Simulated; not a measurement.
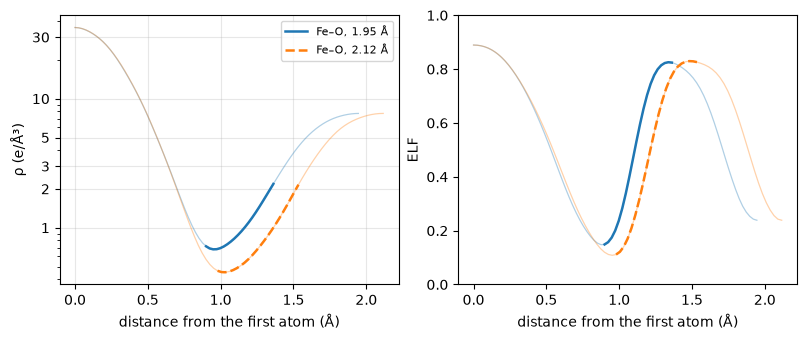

Figure. Fe2O3. Valence electron density and electron localisation function along straight lines between neighbouring atoms. Thin, pale parts lie inside the atomic spheres.

Space group R-3c; not relaxed (largest force 0.9 eV/Å); computed pressure about −5 GPa in this cell; the SCF solution may not be the lowest one; the program warned that another magnetic order may lie lower; spin-polarised.

Method: Kohn-Sham DFT of a periodic cell, PBE, built-in PAW.

The density is the valence pseudo-density of a PAW calculation; it isn't the true density close to the nuclei.

**What can be read from the curves?**

Fe–O (1.95 Å): the density is about 0.68 e/Å³ at the midpoint; the ELF peaks at about 0.85 in the valence shell of O, 0.6 Å from its nucleus, and is about 0.20 at the midpoint: no localised pair shows between them.
Fe–O (2.12 Å): ρ at the midpoint is about 0.46 e/Å³; the ELF peaks at about 0.85 in the valence shell of O, 0.6 Å from its nucleus, and is about 0.15 at the midpoint (no shared electron pair shows on this line).

Cost: the PBE single point behind this (10 atoms in its input) needed 35 s (wall time) on 2 threads of Arm Neoverse V2, with a peak memory of 0.85 GiB. Launch command: `dft run input.yaml --threads 2 --pin off --max-ram 5120MiB --backend cpu --events-out ev --progress --plain --runs-dir out`. The host was shared with other jobs. The program was a development build.
